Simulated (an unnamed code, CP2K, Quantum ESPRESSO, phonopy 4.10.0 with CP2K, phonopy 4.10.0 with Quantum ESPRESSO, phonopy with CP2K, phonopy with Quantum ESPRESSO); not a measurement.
**Osmium (P6_3/mmc): what a setting does to phonons from forces**

Wanted: convergence of finite-displacement phonons of Osmium (P6_3/mmc).

Main program and level: Quantum ESPRESSO 7.5; DFT LDA, plane waves, GBRV ultrasoft pseudopotentials (first level).

## Step 1: The starting structure

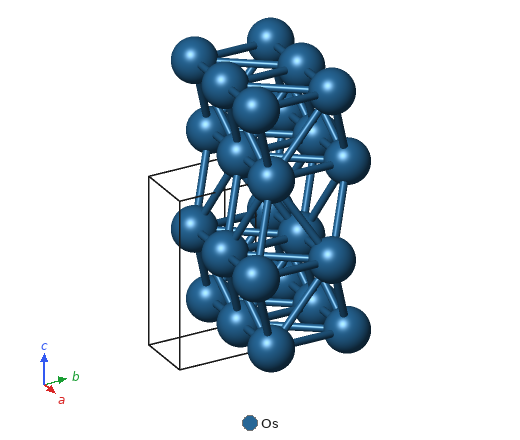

Start, viewed slightly off an axis; osmium blue. 3×2×2 cells are drawn.

## Step 2: A probe with smearing

A cheap run with smearing and empty bands tells whether the crystal has a gap, which sets the smearing width and the k meshes later on.

This step: DFT LDA, scalar-relativistic, plane waves, PAW; PAW set soft_1 (unnamed code).

Input file input.yaml:

```yaml
crystal:
  lattice:
    - [2.7341, 0.0, 0.0]
    - [-1.36705, 2.36780006, 0.0]
    - [0.0, 0.0, 4.3197]
  atoms:
    - { symbol: Os, position: [0.33333333, 0.66666667, 0.25] }
    - { symbol: Os, position: [0.66666667, 0.33333333, 0.75] }
kpoints:
  mp_grid: { grid: [9, 9, 4] }
hamiltonian:
  xc: lda
  pseudopotentials: { kind: paw, paw: { folder: soft_1 }, xc_functional: pbe }
scf:
  occupations: { method: gaussian, width: 0.1 }
output:
  forces: true
  stress: true
  eigenvalues: true
```

Started as:

```console
$ dft run input.yaml --threads 4 --pin off --max-ram 9216MiB --backend cpu --events-out ev --progress --plain --runs-dir out
```

Numbers of over 12 decimals in the logs are rounded to 6 here.

What it wrote:

```text
Engine: dft, aarch64-unknown-linux-gnu
Pseudopotentials: kind: paw
Pseudopotential: Os, paw, valence charge 16, recommended cutoff 420 eV (normal), soft_1/Os.paw
Functional definition: SPW92
  exchange = slater_x
  correlation = pw_c
Crystal: 2 atoms, lattice volume = 27.965 Å³
Basis set: ecut = 420 eV, 537 PW (Γ)
Bands: 20, of which v1, the nominal top of the filled ones, is band 16 counted from 1 (15 counted from 0)
Symmetry: 24 space group operations
Space group: P63/mmc (ITA 194), of the structure as read, at distance tolerance 3.0e-5 Å
k-points: 36 of 324
Non-local potential: Os, projectors of the file, l = 0: 3, l = 1: 2, l = 2: 2, l = 3: 1
PAW form: soft (Blöchl's): semilocal exchange-correlation on the pseudo side does not see the compensation charge
PAW frozen core: Os, regenerated for the run's functional, and the local potential with it (the file was generated under x = pbe(κ = 0.804, μ = 0.219515), c = pbe(β = 0.066725))
[...]
E_ewald      = -4418.580280
  E_core_change = 0.725646  (= ΣΔE_core)
  E_smearing   = -0.002373  (= −TS)
  E_closure    = -0.000000  (closes the sum)
  Σ components = -22239.073742   (vs F -22239.073742, Δ=0.00e0)
--- Forces (eV/Å), atoms counted from 1 ---
  atom   1  Os    -0.00000000    -0.00000000    -0.00000000
  atom   2  Os    -0.00000000     0.00000000     0.00000000
  max |Σ_I F_I| component: 9.25e-17 eV/Å
--- Stress (GPa, compression-positive) ---
       -8.321883       0.000000      -0.000000
        0.000000      -8.321883       0.000000
       -0.000000       0.000000      -9.633509
  P = ⅓ Tr σ = -8.7591 GPa (-87.591 kbar)
--- Band table (eV; the first three rows and the last of 36) ---
  k-point 0: bands = [... 12 lower, 22.8350, 23.4204, 23.4204, 24.0770, 24.0770, 25.7483, 27.3375, 27.3375]
  k-point 1: bands = [... 12 lower, 22.4368, 22.9885, 22.9885, 23.7906, 25.0288, 25.0288, 27.3335, 27.3335]
  k-point 2: bands = [... 12 lower, 22.3857, 22.3857, 22.3857, 22.3857, 26.5457, 26.5457, 26.5457, 26.5457]
  k-point 35: bands = [... 12 lower, 22.2387, 22.2387, 24.2736, 24.2736, 27.2740, 27.2740, 34.0342, 34.0342]
[key lines of the parts left out:]
SCF converged after 6 iterations
Free energy (F): -22239.073742 eV
Fermi energy:    25.799703 eV
```

It took 0.47 s on 4 threads of Arm Neoverse V1, shared host; peak memory 0.27 GiB.

Numbers from this step:

```yaml
pressure: -8.759 GPa
volume_per_atom: 13.98 Å³
gap_on_the_k_mesh: 0 eV
```

No gap opens on this mesh, so smearing is kept; the start stands at -8.8 GPa.

## Step 3: Relaxing the cell, Quantum ESPRESSO LDA

A level has its own equilibrium cell, which is sought here; levels that aren't relaxed below take the first one's cell. Plane waves with GBRV ultrasoft potentials: the basis doesn't move with the atoms and converges with the cutoff.

This step: DFT LDA, plane waves, GBRV ultrasoft pseudopotentials (Quantum ESPRESSO 7.5).

Input file relax.py:

```python
import os
import numpy as np
from ase.io import read, write
from ase.calculators.espresso import Espresso, EspressoProfile
from ase.constraints import FixSymmetry
from ase.optimize import BFGS
from ase.filters import FrechetCellFilter

def calculator(label):
    return Espresso(profile=EspressoProfile(command='mpirun -n 4 pw.x -nk 4', pseudo_dir=os.path.abspath('pseudo')), directory=label,
                    pseudopotentials={'Os': 'Os.upf'}, kpts=(18, 18, 10),
                    input_data=dict(ecutwfc=54.0, ecutrho=324.0, occupations='smearing', smearing='fd', degauss=0.00735, conv_thr=1e-10,
                                    mixing_beta=0.7, electron_maxstep=200, tprnfor=True, tstress=True))

atoms = read('POSCAR')
atoms.set_constraint(FixSymmetry(atoms, symprec=1e-3))
atoms.calc = calculator('relax')
opt = BFGS(FrechetCellFilter(atoms), trajectory='relax.traj')
if not opt.run(fmax=0.002, steps=80):
    raise RuntimeError('relaxation not converged')
print('cell', atoms.cell.cellpar().round(4), 'volume per atom', round(atoms.get_volume() / len(atoms), 4))
```

Input file POSCAR:

```
Os
 1.0000000000000000
     2.7341000000000002    0.0000000000000000    0.0000000000000000
    -1.3670500000000001    2.3678000600000000    0.0000000000000000
     0.0000000000000000    0.0000000000000000    4.3197000000000001
 Os 
   2
Direct
  0.3333333300000000  0.6666666700000000  0.2500000000000000
  0.6666666700000000  0.3333333300000000  0.7499999999999999
```

Started as:

```console
$ python relax.py
```

What it wrote:

```text
[clock times left out]
Step          Energy          fmax
BFGS:    0    -5409.181902        0.791481
BFGS:    1    -5409.196210        0.159496
BFGS:    2    -5409.196651        0.017244
BFGS:    3    -5409.196658        0.008327
BFGS:    4    -5409.196659        0.001107
cell [  2.7155   2.7155   4.2909  90.      90.     120.    ] volume per atom 13.7007
```

Relaxation path:

```
step  energy less that of the first step (eV)  volume (Å³)
   1                                   0.0000        27.96
   2                                  -0.0143        27.51
   3                                  -0.0147        27.40
   4                                  -0.0148        27.40
   5                                  -0.0148        27.40
```

```
conventional cell, symmetrised  before  after  change
                         a (Å)   2.734  2.715  -0.7 %
                         b (Å)   2.734  2.715  -0.7 %
                         c (Å)   4.320  4.291  -0.7 %
              volume (Å³/atom)   13.98  13.70  -2.0 %
```

The relaxed structure:

```
CELL_PARAMETERS angstrom
2.71546 0.00000 0.00000
-1.35773 2.35166 0.00000
0.00000 0.00000 4.29095
ATOMIC_POSITIONS crystal
Os 0.33333 0.66667 0.25000
Os 0.66667 0.33333 0.75000
```

Worked out from the results:

```
volume per atom : 13.70 Å³
```

The cutoff is raised for this step, since the stress converges more slowly than the forces and a low one would shrink the cell.

## Step 4: Forces on displaced atoms, Quantum ESPRESSO LDA (own cell)

At the zone centre all cells move alike, so single atoms of the unit cell are moved, by 0.02 Å along the few directions that symmetry leaves unlike. A plane-wave run of another program serves as the yardstick of the series.

Input file forces.py:

```python
import os
import numpy as np
from ase.io import read, write
from ase.calculators.espresso import Espresso, EspressoProfile
from glob import glob

def calculator(label):
    return Espresso(profile=EspressoProfile(command='mpirun -n 4 pw.x -nk 4', pseudo_dir=os.path.abspath('pseudo')), directory=label,
                    pseudopotentials={'Os': 'Os.upf'}, kpts=(18, 18, 10),
                    input_data=dict(ecutwfc=40.0, ecutrho=240.0, occupations='smearing', smearing='fd', degauss=0.00735, conv_thr=1e-10,
                                    mixing_beta=0.7, electron_maxstep=200, tprnfor=True, tstress=False))

forces = []
for name in sorted(glob('POSCAR-*')):
    atoms = read(name, format='vasp')
    atoms.calc = calculator(name.replace('POSCAR', 'disp'))
    forces.append(atoms.get_forces())
    print(name, 'energy', round(atoms.get_potential_energy(), 6), 'eV  largest force', round(float(abs(forces[-1]).max()), 5), 'eV/A', flush=True)
np.save('forces.npy', np.array(forces))
```

Input file POSCAR:

```
Os
 1.0000000000000000
     2.7154645845978247    0.0000000000000000    0.0000000000000000
    -1.3577322922989128    2.3516613133386746    0.0000000000000000
     0.0000000000000000    0.0000000000000000    4.2909452999999989
 Os 
   2
Direct
  0.3333333333333333  0.6666666666666666  0.2500000000000000
  0.6666666666666665  0.3333333333333333  0.7500000000000000
```

Input file displace.py:

```python
import phonopy
from phonopy.interface.calculator import read_crystal_structure, write_supercells_with_displacements

cell, info = read_crystal_structure('POSCAR', interface_mode='vasp')
ph = phonopy.Phonopy(cell, supercell_matrix=[1, 1, 1], primitive_matrix='P')
ph.generate_displacements(distance=0.02)
write_supercells_with_displacements('vasp', ph.supercell, ph.supercells_with_displacements)
ph.save('phonopy_disp.yaml')
print(len(ph.supercells_with_displacements), 'displaced supercells of', len(ph.supercell), 'atoms')
```

Started as:

```console
$ python displace.py
$ python forces.py
```

What it wrote:

```text
POSCAR-001 energy -5409.169326 eV  largest force 0.30672 eV/A
```

The largest force component is 0.31 eV/Å. The forces are taken at 40 Ry, well under the cutoff of the relaxation, so they carry a larger basis error.

## Step 5: From forces to phonons, Quantum ESPRESSO LDA (own cell)

Forces over shifts give the constants, symmetry fills in the rest, and the drift of the forces is removed so that the acoustic modes vanish at Γ.

Input file phonons.py:

```python
import numpy as np
import phonopy

ph = phonopy.load('phonopy_disp.yaml', produce_fc=False, is_nac=False)
f = np.load('forces.npy')
ph.forces = f - f.mean(axis=1, keepdims=True)
ph.produce_force_constants()
ph.symmetrize_force_constants()
ph.run_qpoints([[0, 0, 0]])
print('THz', np.round(ph.qpoints.frequencies[0], 3))
ph.set_irreps([0, 0, 0], degeneracy_tolerance=0.05)
ph.show_irreps()
```

Started as:

```console
$ python phonons.py
```

What it wrote:

```text
THz [-0.     0.     0.     5.141  5.141  6.829]

-------------------------------
  Irreducible representations
-------------------------------
q-point: [0. 0. 0.]
Point group: 6/mmm
Point group at q-point: 6/mmm

Original rotation matrices:

     1         2         3         4         5         6
 --------  --------  --------  --------  --------  --------
  1  0  0  -1  0  0   1 -1  0  -1  1  0   0 -1  0   0  1  0
  0  1  0   0 -1  0   1  0  0  -1  0  0   1 -1  0  -1  1  0
  0  0  1   0  0 -1   0  0  1   0  0 -1   0  0  1   0  0 -1

     7         8         9        10        11        12
 --------  --------  --------  --------  --------  --------
 -1  0  0   1  0  0  -1  1  0   1 -1  0   0  1  0   0 -1  0
  0 -1  0   0  1  0  -1  0  0   1  0  0  -1  1  0   1 -1  0
  0  0  1   0  0 -1   0  0  1   0  0 -1   0  0  1   0  0 -1

    13        14        15        16        17        18
 --------  --------  --------  --------  --------  --------
  0 -1  0   0  1  0  -1  0  0   1  0  0  -1  1  0   1 -1  0
 -1  0  0   1  0  0  -1  1  0   1 -1  0   0  1  0   0 -1  0
  0  0 -1   0  0  1   0  0 -1   0  0  1   0  0 -1   0  0  1

    19        20        21        22        23        24
 --------  --------  --------  --------  --------  --------
  0  1  0   0 -1  0   1  0  0  -1  0  0   1 -1  0  -1  1  0
  1  0  0  -1  0  0   1 -1  0  -1  1  0   0 -1  0   0  1  0
  0  0 -1   0  0  1   0  0 -1   0  0  1   0  0 -1   0  0  1

Transformation matrix:

 1.000  0.000  0.000
 0.000  1.000  0.000
 0.000  0.000  1.000

Rotation matrices after transformation matrix:

     E         i        C6        S3        C3        S6
 --------  --------  --------  --------  --------  --------
  1  0  0  -1  0  0   1 -1  0  -1  1  0   0 -1  0   0  1  0
  0  1  0   0 -1  0   1  0  0  -1  0  0   1 -1  0  -1  1  0
  0  0  1   0  0 -1   0  0  1   0  0 -1   0  0  1   0  0 -1

    C2        sgh       C3        S6        C6        S3
 --------  --------  --------  --------  --------  --------
 -1  0  0   1  0  0  -1  1  0   1 -1  0   0  1  0   0 -1  0
  0 -1  0   0  1  0  -1  0  0   1  0  0  -1  1  0   1 -1  0
  0  0  1   0  0 -1   0  0  1   0  0 -1   0  0  1   0  0 -1

   C2''       sgv       C2'       sgd      C2''       sgv
 --------  --------  --------  --------  --------  --------
  0 -1  0   0  1  0  -1  0  0   1  0  0  -1  1  0   1 -1  0
 -1  0  0   1  0  0  -1  1  0   1 -1  0   0  1  0   0 -1  0
  0  0 -1   0  0  1   0  0 -1   0  0  1   0  0 -1   0  0  1

    C2'       sgd      C2''       sgv       C2'       sgd
 --------  --------  --------  --------  --------  --------
  0  1  0   0 -1  0   1  0  0  -1  0  0   1 -1  0  -1  1  0
  1  0  0  -1  0  0   1 -1  0  -1  1  0   0 -1  0   0  1  0
  0  0 -1   0  0  1   0  0 -1   0  0  1   0  0 -1   0  0  1

Character table:

  1 (  -0.000): Not found. Try adjusting tolerance value in IRREPS.
    ( 3,   0.0) ( 3, 180.0) ( 2,   0.0) ( 2, 180.0) ( 0,   0.0) ( 0,   0.0)
    ( 1, 180.0) ( 1,   0.0) ( 0,   0.0) ( 0,   0.0) ( 2,   0.0) ( 2, 180.0)
    ( 1, 180.0) ( 1,   0.0) ( 1, 180.0) ( 1,   0.0) ( 1, 180.0) ( 1,   0.0)
    ( 1, 180.0) ( 1,   0.0) ( 1, 180.0) ( 1,   0.0) ( 1, 180.0) ( 1,   0.0)

  4 (   5.141): E2g
    ( 2,   0.0) ( 2,   0.0) ( 1, 180.0) ( 1, 180.0) ( 1, 180.0) ( 1, 180.0)
    ( 2,   0.0) ( 2,   0.0) ( 1, 180.0) ( 1, 180.0) ( 1, 180.0) ( 1, 180.0)
    ( 0,   0.0) ( 0,   0.0) ( 0,   0.0) ( 0,   0.0) ( 0,   0.0) ( 0,   0.0)
    ( 0,   0.0) ( 0,   0.0) ( 0,   0.0) ( 0,   0.0) ( 0,   0.0) ( 0,   0.0)

  6 (   6.829): B1g
    ( 1,   0.0) ( 1,   0.0) ( 1, 180.0) ( 1, 180.0) ( 1,   0.0) ( 1,   0.0)
    ( 1, 180.0) ( 1, 180.0) ( 1,   0.0) ( 1,   0.0) ( 1, 180.0) ( 1, 180.0)
    ( 1, 180.0) ( 1, 180.0) ( 1,   0.0) ( 1,   0.0) ( 1, 180.0) ( 1, 180.0)
    ( 1,   0.0) ( 1,   0.0) ( 1, 180.0) ( 1, 180.0) ( 1,   0.0) ( 1,   0.0)
```

Worked out from the results:

```
highest optical zone-centre mode (no LO-TO term) : 227.8 cm⁻¹
lowest optical zone-centre mode                  : 171.5 cm⁻¹
```

No LO-TO term; unit eigenvectors of the mass-weighted matrix. Modes at Γ:

```
mode  frequency (cm⁻¹)
   1               0.0
   2               0.0
   3               0.0
   4             171.5
   5             171.5
   6             227.8
```

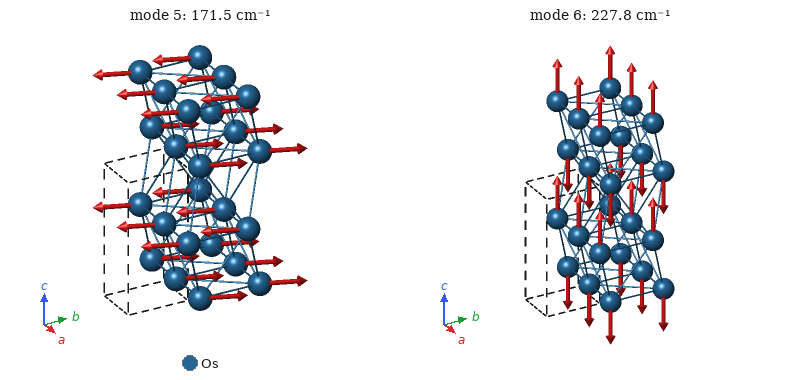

Displacement patterns of modes 5 and 6 at Γ; arrows are exaggerated. 3×2×2 cells are drawn.

The lowest optical mode at Γ lies at 171 cm⁻¹.

## Step 6: Displaced cells, shift 0.02 Å

A small shift can drown in the noise of the forces and a large one picks up anharmonic terms, so the shift is scanned. Gaussian orbitals (DZVP-MOLOPT-SR-GTH) carry the states and a plane-wave grid the density; both limit the forces.

This step: DFT LDA, Gaussian and plane waves, DZVP-MOLOPT-SR-GTH basis, GTH pseudopotentials (CP2K 2026.2).

Input file forces.py:

```python
import os
import numpy as np
from ase.io import read, write
from ase.units import Rydberg
from ase.calculators.cp2k import CP2K
from glob import glob

INP = '''&FORCE_EVAL
 &DFT
  &XC
   &XC_FUNCTIONAL PADE
   &END
  &END
  &MGRID
   REL_CUTOFF 60
  &END
  &QS
   EPS_DEFAULT 1E-12
  &END
  &KPOINTS
   SCHEME MONKHORST-PACK 18 18 10
   GAMMA_CENTERED T
  &END
  &SCF
   EPS_SCF 2E-8
   SCF_GUESS ATOMIC
   ADDED_MOS 8
   &DIAGONALIZATION
   &END
   &MIXING
    METHOD BROYDEN_MIXING
    ALPHA 0.2
    NBUFFER 10
   &END
   &SMEAR
    METHOD FERMI_DIRAC
    ELECTRONIC_TEMPERATURE 1160
   &END
  &END
 &END
&END'''

def calculator(label):
    return CP2K(command='mpirun -n 4 cp2k.psmp -s', label=label, xc=None, basis_set='DZVP-MOLOPT-SR-GTH', basis_set_file='BASIS_MOLOPT',
                potential_file='GTH_POTENTIALS', pseudo_potential='GTH-PADE', cutoff=800 * Rydberg, max_scf=200,
                stress_tensor=False, print_level='MEDIUM', inp=INP)

forces = []
for name in sorted(glob('POSCAR-*')):
    atoms = read(name, format='vasp')
    atoms.calc = calculator(name.replace('POSCAR', 'disp'))
    forces.append(atoms.get_forces())
    print(name, 'energy', round(atoms.get_potential_energy(), 6), 'eV  largest force', round(float(abs(forces[-1]).max()), 5), 'eV/A', flush=True)
    atoms.calc.close()
np.save('forces.npy', np.array(forces))
```

POSCAR is that of step 4.

displace.py is that of step 4.

Started as:

```console
$ python displace.py
$ python forces.py
```

What it wrote:

```text
POSCAR-001 energy -4998.029865 eV  largest force 0.32241 eV/A
```

The largest force component is 0.32 eV/Å.

## Step 7: Force constants by phonopy, shift 0.02 Å

phonons.py is that of step 5.

Started as:

```console
$ python phonons.py
```

What it wrote:

```text
THz [-0.     0.     0.     5.222  5.222  7.001]

-------------------------------
  Irreducible representations
-------------------------------
q-point: [0. 0. 0.]
Point group: 6/mmm
Point group at q-point: 6/mmm

Original rotation matrices:

     1         2         3         4         5         6
 --------  --------  --------  --------  --------  --------
  1  0  0  -1  0  0   1 -1  0  -1  1  0   0 -1  0   0  1  0
  0  1  0   0 -1  0   1  0  0  -1  0  0   1 -1  0  -1  1  0
  0  0  1   0  0 -1   0  0  1   0  0 -1   0  0  1   0  0 -1

     7         8         9        10        11        12
 --------  --------  --------  --------  --------  --------
[...]
13        14        15        16        17        18
 --------  --------  --------  --------  --------  --------
[...]
19        20        21        22        23        24
[...]
Transformation matrix:

 1.000  0.000  0.000
 0.000  1.000  0.000
 0.000  0.000  1.000

Rotation matrices after transformation matrix:

     E         i        C6        S3        C3        S6
[...]
C2        sgh       C3        S6        C6        S3
[...]
C2''       sgv       C2'       sgd      C2''       sgv
 --------  --------  --------  --------  --------  --------
[...]
C2'       sgd      C2''       sgv       C2'       sgd
 --------  --------  --------  --------  --------  --------
[...]
1  0  0  -1  0  0   1 -1  0  -1  1  0   0 -1  0   0  1  0
  0  0 -1   0  0  1   0  0 -1   0  0  1   0  0 -1   0  0  1

Character table:

  1 (  -0.000): Not found. Try adjusting tolerance value in IRREPS.
    ( 3,   0.0) ( 3, 180.0) ( 2,   0.0) ( 2, 180.0) ( 0,   0.0) ( 0,   0.0)
    ( 1, 180.0) ( 1,   0.0) ( 0,   0.0) ( 0,   0.0) ( 2,   0.0) ( 2, 180.0)
    ( 1, 180.0) ( 1,   0.0) ( 1, 180.0) ( 1,   0.0) ( 1, 180.0) ( 1,   0.0)
[...]
4 (   5.222): E2g
[...]
6 (   7.001): B1g
[...]
( 1, 180.0) ( 1, 180.0) ( 1,   0.0) ( 1,   0.0) ( 1, 180.0) ( 1, 180.0)
    ( 1,   0.0) ( 1,   0.0) ( 1, 180.0) ( 1, 180.0) ( 1,   0.0) ( 1,   0.0)
```

The highest optical mode goes from 228 cm⁻¹ in the first run to 234 cm⁻¹ in the same cell.

## Step 8: The two compared: Quantum ESPRESSO LDA GBRV ultrasoft 40 (own cell) and CP2K LDA DZVP-MOLOPT-SR-GTH 800, shift 0.02 A

Modes are matched by rank at each shared wavevector, so modes of unlike symmetry can be paired where their order differs.

Worked out from the results:

| Quantity | Value |
| --- | --- |
| root-mean-square difference | 3.98 cm⁻¹ |
| largest difference | 5.75 cm⁻¹ |

Mode numbers are those of the first run; the acoustic modes at Γ are left out. Frequencies side by side, by row:

```
q (reciprocal lattice)  mode  Quantum ESPRESSO LDA GBRV ultrasoft 40 (own cell) (cm⁻¹)  CP2K LDA DZVP-MOLOPT-SR-GTH 800, shift 0.02 A (cm⁻¹)
                 0 0 0     4                                                     171.5                                                 174.2
                 0 0 0     5                                                     171.5                                                 174.2
                 0 0 0     6                                                     227.8                                                 233.5
```

The largest difference on the solved modes is 5.8 cm⁻¹, 2.5 % of the first level's highest frequency, between 228 and 234 cm⁻¹ as paired by rank.

## Step 9: Forces on displaced atoms, shift 0.001 Å

forces.py is that of step 6.

POSCAR is that of step 6.

displace.py, as its differences from that of step 6:

```diff
@@ -5,3 +5,3 @@
 ph = phonopy.Phonopy(cell, supercell_matrix=[1, 1, 1], primitive_matrix='P')
-ph.generate_displacements(distance=0.02)
+ph.generate_displacements(distance=0.001)
 write_supercells_with_displacements('vasp', ph.supercell, ph.supercells_with_displacements)
```

Started as:

```console
$ python displace.py
$ python forces.py
```

What it wrote:

```text
POSCAR-001 energy -4998.033187 eV  largest force 0.01611 eV/A
```

The largest force component is 0.016 eV/Å.

[end of part 1 of 3]

[Host names and launcher messages were left out of these logs when they were recorded.]

[Logs are printed without paths, hosts, clocks, repeated set-up lines and the standing remarks that a program may print on its own settings, such as how far it seeks lower states.]

[Hosts, paths, dates, database ids (printed as entryN), source tags and the programs' standing remarks are cut or masked in the printed files.]
